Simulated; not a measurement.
# Thermal expansion of Ir

Iridium (Ir) in the cubic space group Fm3̄m, with a = 3.810 Å. Computed with LDA phonons from the program in the quasi-harmonic approximation.

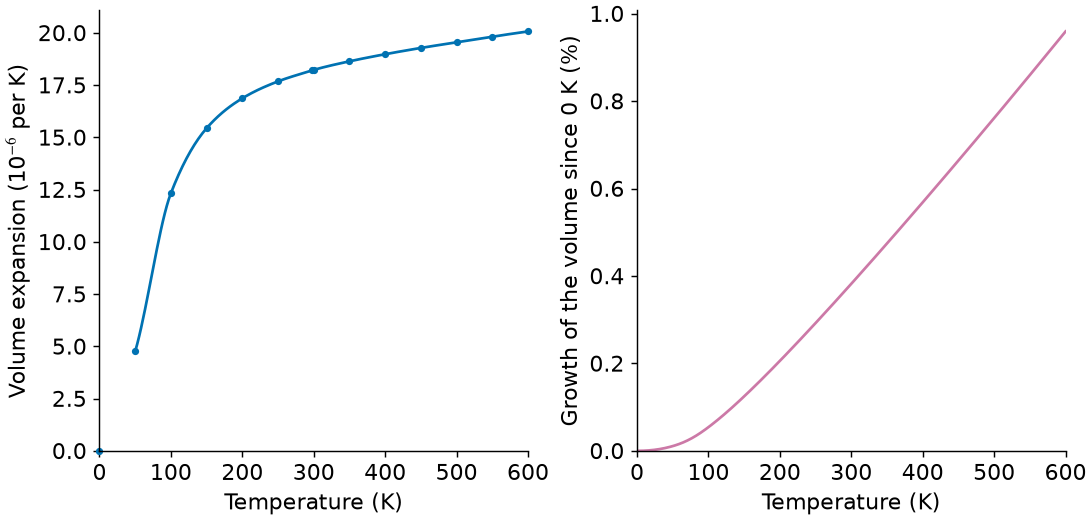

At 300 K the volume grows by 18.2 × 10⁻⁶ per kelvin, which is 6.1 × 10⁻⁶ for a length. From 0 to 600 K the volume grows by 0.96 % in all. The quasi-harmonic approximation behind this lets the phonons depend on the volume and on nothing else, which fails near melting.

Measured cost: 9.4 min on 8 threads of Arm Neoverse V1, shared host (DFPT phonons and thermal expansion, LDA, Ir, 1 atom, k-mesh 20×20×20, cutoff 487.2 eV, q-mesh 4×4×4).
